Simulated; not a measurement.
# ZnGa₂Te₄: crystal structure

ZnGa₂Te₄ (space group I4̄, No. 82), with a = 6.065 Å and c = 12.021 Å. Cell and atoms were relaxed with PBE.

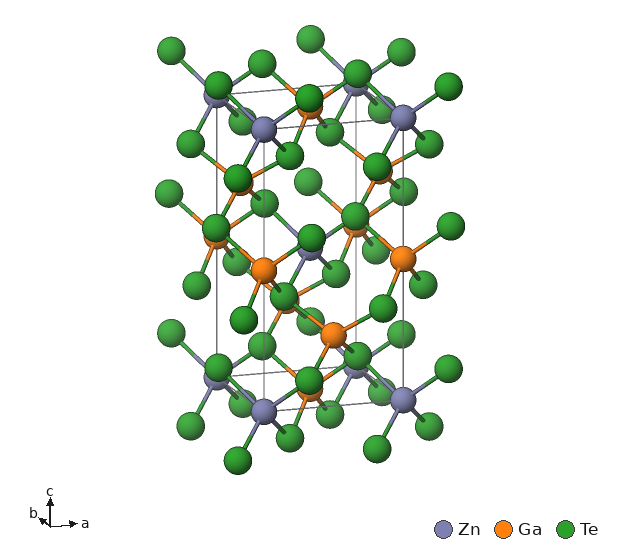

Thin lines mark the conventional cell. Atoms beyond the cell are drawn where they complete the neighbours of those inside.

Around each Zn lie four Te, at the corners of a tetrahedron, 2.69 Å away. Each Ga has four Te neighbours, 2.67 Å away, at the corners of a tetrahedron. No two ZnTe₄ tetrahedra have an atom in common. The GaTe₄ tetrahedra share corners with one another. Each Te is bound to two Ga and one Zn. The bonds link all atoms into one three-dimensional net.

The conventional cell holds 2 formula units in 442.2 Å³, which makes a density of 5.37 g/cm³. The run says nothing on whether this crystal structure is the stable one.

Cost of the run (cell relaxation, PBE, ZnGa2Te4, 7 atoms, k-mesh 6×6×6, cutoff 420 eV): 4.3 min of wall time on 1 thread of AMD EPYC 7R43 (Zen 3), shared host.
